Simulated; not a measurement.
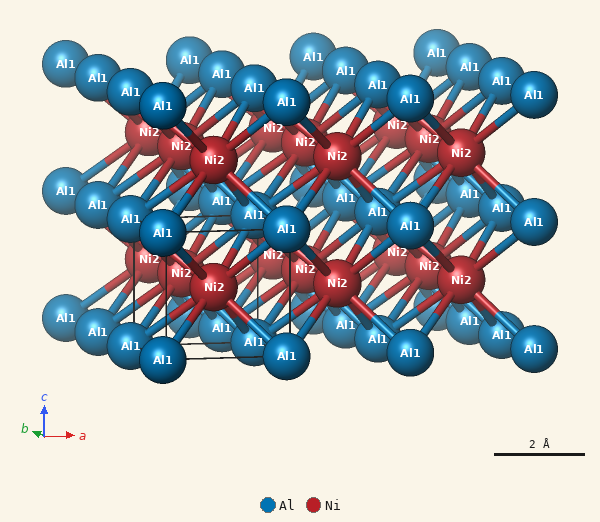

The structure (ball-and-stick view of the cell of the calculation, repeated 3 × 3 × 2, seen slightly off an axis; atoms are numbered from 1 in the order of the input).

# Mending a single-point calculation on AlNi

System: AlNi (Pm, 2 atoms in the cell).
Method of run A: DFT, PBEsol, plane waves, PAW, PAW set soft_1, Ueff = 20 eV on Ni d, no spin polarisation.

The structure derives from an entry of the Crystallography Open Database. Some settings of this run were made unusual or wrong on purpose. Text and figures count atoms from 1; the logs count them from 0 in places.

## Input, run A
```yaml
crystal:
  lattice:
    - [2.8618233745, 0.0, 0.0]
    - [0.0, 2.8618233745, 0.0]
    - [0.0, 0.0, 2.8618233745]
  atoms:
    - { symbol: Al, position: [-0.0331956196, -0.0199173717, 0.0] }
    - { symbol: Ni, position: [0.5152601295, 0.5091560777, 0.5] }
basis:
  ecutwfc: 520.0
kpoints:
  mp_grid: { grid: [16, 16, 16] }
hamiltonian:
  xc: pbesol
  pseudopotentials: { kind: paw, paw: { folder: soft_1 } }
  hubbard: { sites: [{ species: Ni, l: d, u_eff: 20.0 }] }
scf:
  occupations: { method: gaussian, width: 0.15 }
  max_iter: 50
output:
  forces: true
  eigenvalues: true
  stress: true
```

Launched with:
```bash
dft run input.yaml --threads 2 --pin off --max-ram 4096MiB --backend cpu --events-out ev --progress --plain --runs-dir out
```

Hardware: 2 threads of Arm Neoverse N1, 98 GiB of memory available, shared host.

## Output, shortened to warnings, some set-up lines, iterations and results (run A)
```
Warning: [file] the record states the generating functional pbe (its physics header spells it `PBE`), which answers neither for hamiltonian.xc's functional nor for the pbesol family's — results may be inconsistent (PPs are generated against a specific XC)
Warning: [file] the record states the generating functional pbe (its physics header spells it `PBE`), which answers neither for hamiltonian.xc's functional nor for the pbesol family's — results may be inconsistent (PPs are generated against a specific XC)
Basis set: ecut = 520 eV, 619 PW (Γ), exchange–correlation on 48×48×48 points (8 copies of the dense FFT grid, shifted against one another)
Symmetry: 2 space group operations
k-points: 1170 of 4096 (time reversal used)
Initial density: superposition of atomic densities (chi_scale 0.1, normalization cell, long waves kept (reshape's long-wave potential 0.00 eV rms))
[...]
SCF iter   1: F=—  HF=-6324.480583 eV  |F-HF|=—  |Δ(HF+E_count)|=         —  Δρ=2.50e-1  dr2=1.14e1  ethr=3.10e-3  ⟨swp⟩=4.1  Hψ=78049  notcnv=0
SCF iter   2: F=—  HF=-6324.371529 eV  |F-HF|=—  |Δ(HF+E_count)|=   1.09e-1  Δρ=7.37e-2  dr2=8.39e-1  ethr=3.10e-3  ⟨swp⟩=4.3  Hψ=53145  notcnv=0  defer=374
SCF iter   3: F=—  HF=-6323.836405 eV  |F-HF|=—  |Δ(HF+E_count)|=   5.35e-1  Δρ=4.38e-2  dr2=5.06e-1  ethr=3.10e-3  ⟨swp⟩=2.9  Hψ=47252  notcnv=0  defer=381
SCF iter   4: F=—  HF=-6323.780863 eV  |F-HF|=—  |Δ(HF+E_count)|=   5.55e-2  Δρ=2.51e-2  dr2=7.72e-2  ethr=2.41e-3  ⟨swp⟩=2.9  Hψ=31381  notcnv=0  defer=380
SCF iter   5: F=—  HF=-6323.789896 eV  |F-HF|=—  |Δ(HF+E_count)|=   9.03e-3  Δρ=1.62e-3  dr2=6.78e-4  ethr=3.68e-4  ⟨swp⟩=2.8  Hψ=40548  notcnv=0  defer=371
SCF iter   6: F=—  HF=-6323.790208 eV  |F-HF|=—  |Δ(HF+E_count)|=   3.13e-4  Δρ=1.36e-3  dr2=3.90e-4  ethr=3.23e-6  ⟨swp⟩=2.0  Hψ=26799  notcnv=0  defer=371
SCF iter   7: F=—  HF=-6323.790134 eV  |F-HF|=—  |Δ(HF+E_count)|=   7.46e-5  Δρ=1.60e-4  dr2=5.62e-6  ethr=1.85e-6  ⟨swp⟩=2.4  Hψ=23810  notcnv=0  defer=371
SCF iter   8: F=—  HF=-6323.790119 eV  |F-HF|=—  |Δ(HF+E_count)|=   1.53e-5  Δρ=7.95e-6  dr2=8.88e-9  ethr=4.76e-10  ⟨swp⟩=6.3  Hψ=102790  notcnv=0
SCF iter   9: F=-6323.790119 eV  HF=-6323.790119 eV  |F-HF|=1.53e-10  |Δ(HF+E_count)|=  8.11e-10  Δρ=1.27e-6  dr2=2.47e-10  ethr=4.23e-11  ⟨swp⟩=2.1  Hψ=56250  notcnv=0
SCF 1 converged in 9 iterations: F = -6323.790119 eV  dr2 = 2.47e-10
SCF converged after 9 iterations
Free energy (F): -6323.790119 eV
Harris-Foulkes:  -6323.790119 eV  (|F-HF|=1.53e-10)
Internal energy: -6323.786426 eV  (E = F + TS)
E sigma→0 (E₀):  -6323.788272 eV
Entropy (-TS):   -0.003693 eV (-1.846 meV/atom)
Fermi energy:    12.834311 eV
--- Per-component energies (eV) ---
  E_band       = -346.575099
  E_kinetic    = 378.407352
  E_local      = -3811.554845  (includes V_loc(G=0)·N_el)
  E_nonlocal   = -89.580344
  E_hartree    = 2040.865495
  E_xc         = -150.369388
  E_vxc        = -175.824254  (∫ρ·V_xc dr)
  E_hubbard    = 5.114587  (on-site DFT+U / exact-exchange correction)
  E_vhub       = -84.355481  (the Hubbard potential's part of the band-sum identity)
  E_paw        = -2103.816205  (= ΣΔE_a)
  E_vpaw       = -645.397531  (= ΣTr[D̂ρ^β])
  E_aug_tail   = 0.000412  (compensation charges beyond the density's cutoff)
  E_ewald      = -2593.069918
  E_core_change = 0.216428  (= ΣΔE_core)
  E_smearing   = -0.003693  (= −TS)
  E_closure    = -0.000000  (closes the sum)
  Σ components = -6323.790119   (vs F -6323.790119, Δ=0.00e0)
--- Forces (eV/Å), atoms counted from 1 ---
  atom   1  Al     0.61978358     0.38850915     0.00000000
  atom   2  Ni    -0.61978300    -0.38851240     0.00000000
  max |Σ_I F_I| component: 3.25e-6 eV/Å
--- Stress (GPa, compression-positive) ---
        2.637873       1.264205       0.000000
        1.264206       3.050492       0.000000
        0.000000       0.000000       3.316758
  P = ⅓ Tr σ = 3.0017 GPa (30.017 kbar)
Occupation matrices written to [file]
```

What should be changed in this input?

The input was spoiled on purpose: an enormous or negative U (`hamiltonian.hubbard`). Such a U drives the occupations to unphysical values. The program still converged, but the numbers can't be taken as results for the intended system. The program warns: the PAW datasets were made with another functional.

A run of the same system that converges differs from this input as follows (lines with − go, lines with + come):
```diff
-  hubbard: { sites: [{ species: Ni, l: d, u_eff: 20.0 }] }
-  max_iter: 50
```

## Output, shortened to warnings, some set-up lines, iterations and results (run B)
```
Warning: [file] the record states the generating functional pbe (its physics header spells it `PBE`), which answers neither for hamiltonian.xc's functional nor for the pbesol family's — results may be inconsistent (PPs are generated against a specific XC)
Warning: [file] the record states the generating functional pbe (its physics header spells it `PBE`), which answers neither for hamiltonian.xc's functional nor for the pbesol family's — results may be inconsistent (PPs are generated against a specific XC)
Basis set: ecut = 520 eV, 619 PW (Γ), exchange–correlation on 48×48×48 points (8 copies of the dense FFT grid, shifted against one another)
Symmetry: 2 space group operations
k-points: 1170 of 4096 (time reversal used)
Initial density: superposition of atomic densities (chi_scale 0.1, normalization cell, long waves kept (reshape's long-wave potential 0.00 eV rms))
[...]
SCF iter   1: F=—  HF=-6331.177931 eV  |F-HF|=—  |Δ(HF+E_count)|=         —  Δρ=7.86e-2  dr2=1.49e0  ethr=3.10e-3  ⟨swp⟩=4.1  Hψ=78042  notcnv=0
SCF iter   2: F=—  HF=-6331.016000 eV  |F-HF|=—  |Δ(HF+E_count)|=   1.62e-1  Δρ=5.88e-2  dr2=8.87e-1  ethr=3.10e-3  ⟨swp⟩=2.0  Hψ=31654  notcnv=0  defer=325
SCF iter   3: F=—  HF=-6330.815034 eV  |F-HF|=—  |Δ(HF+E_count)|=   2.01e-1  Δρ=2.11e-2  dr2=9.47e-2  ethr=3.10e-3  ⟨swp⟩=2.0  Hψ=22318  notcnv=0  defer=325
SCF iter   4: F=—  HF=-6330.798519 eV  |F-HF|=—  |Δ(HF+E_count)|=   1.65e-2  Δρ=5.50e-3  dr2=3.92e-3  ethr=4.51e-4  ⟨swp⟩=2.0  Hψ=31279  notcnv=0  defer=301
SCF iter   5: F=—  HF=-6330.798464 eV  |F-HF|=—  |Δ(HF+E_count)|=   5.46e-5  Δρ=9.30e-4  dr2=1.13e-4  ethr=1.87e-5  ⟨swp⟩=2.4  Hψ=24531  notcnv=0  defer=295
SCF iter   6: F=—  HF=-6330.798425 eV  |F-HF|=—  |Δ(HF+E_count)|=   3.94e-5  Δρ=2.65e-4  dr2=1.35e-5  ethr=5.37e-7  ⟨swp⟩=2.3  Hψ=28397  notcnv=0  defer=295
SCF iter   7: F=—  HF=-6330.798397 eV  |F-HF|=—  |Δ(HF+E_count)|=   2.79e-5  Δρ=4.74e-5  dr2=4.24e-7  ethr=6.44e-8  ⟨swp⟩=2.3  Hψ=24779  notcnv=0  defer=295
SCF iter   8: F=-6330.798397 eV  HF=-6330.798397 eV  |F-HF|=2.09e-9  |Δ(HF+E_count)|=   6.47e-8  Δρ=3.36e-6  dr2=1.69e-9  ethr=4.76e-10  ⟨swp⟩=6.0  Hψ=81028  notcnv=0
SCF 1 converged in 8 iterations: F = -6330.798397 eV  dr2 = 1.69e-9
SCF converged after 8 iterations
Free energy (F): -6330.798397 eV
Harris-Foulkes:  -6330.798397 eV  (|F-HF|=2.09e-9)
Internal energy: -6330.789879 eV  (E = F + TS)
E sigma→0 (E₀):  -6330.794138 eV
Entropy (-TS):   -0.008517 eV (-4.259 meV/atom)
Fermi energy:    14.073447 eV
--- Per-component energies (eV) ---
  E_band       = -334.225373
  E_kinetic    = 369.297222
  E_local      = -3722.651788  (includes V_loc(G=0)·N_el)
  E_nonlocal   = -104.760891
  E_hartree    = 1953.450643
  E_xc         = -151.784059
  E_vxc        = -177.610196  (∫ρ·V_xc dr)
  E_paw        = -2081.487920  (= ΣΔE_a)
  E_vpaw       = -605.398376  (= ΣTr[D̂ρ^β])
  E_aug_tail   = 0.000403  (compensation charges beyond the density's cutoff)
  E_ewald      = -2593.069918
  E_core_change = 0.216428  (= ΣΔE_core)
  E_smearing   = -0.008517  (= −TS)
  E_closure    = -0.000000  (closes the sum)
  Σ components = -6330.798397   (vs F -6330.798397, Δ=0.00e0)
--- Forces (eV/Å), atoms counted from 1 ---
  atom   1  Al     0.88119170     0.54984463     0.00000000
  atom   2  Ni    -0.88119677    -0.54984761     0.00000000
  max |Σ_I F_I| component: 5.07e-6 eV/Å
--- Stress (GPa, compression-positive) ---
        1.261846       1.745288       0.000000
        1.745288       1.923380       0.000000
        0.000000       0.000000       2.341068
  P = ⅓ Tr σ = 1.8421 GPa (18.421 kbar)
```

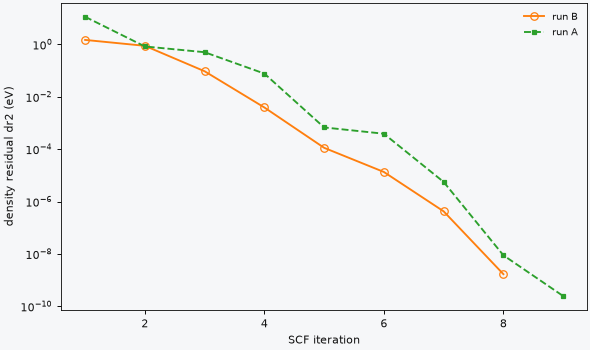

Convergence of the two runs: density residual dr2 against the SCF iteration. Run B takes 8 iterations in all, and run A takes 9.

## The two runs side by side

| quantity | run A | run B |
| --- | --- | --- |
| outcome | converged | converged |
| free energy per atom (eV) | −3161.8951 | −3165.3992 |
| energy per atom, smearing taken to zero (eV) | −3161.8941 | −3165.3971 |
| gap on the mesh (eV) | 0.00 | 0.00 |
| pressure (GPa) | 3.00 | 1.84 |
| largest force (eV/Å) | 0.731 | 1.039 |
| SCF iterations | 9 | 8 |
| irreducible k-points | 1170 | 1170 |
| plane waves at Γ | 619 | 619 |
| wall time (shared host) | 90 s | 48 s |

The total energies belong to different models, so their difference says nothing on which is more stable or more accurate. The pressure goes from 3.00 to 1.84 GPa. The largest force goes from 0.731 to 1.039 eV/Å. The SCF takes 8 iterations against 9. On the same kind of shared host run B took about 0.54 times as long.

Notes on run B: The program warns: the PAW datasets were made with another functional. The run has no spin polarisation, so a magnetic state may lie lower.
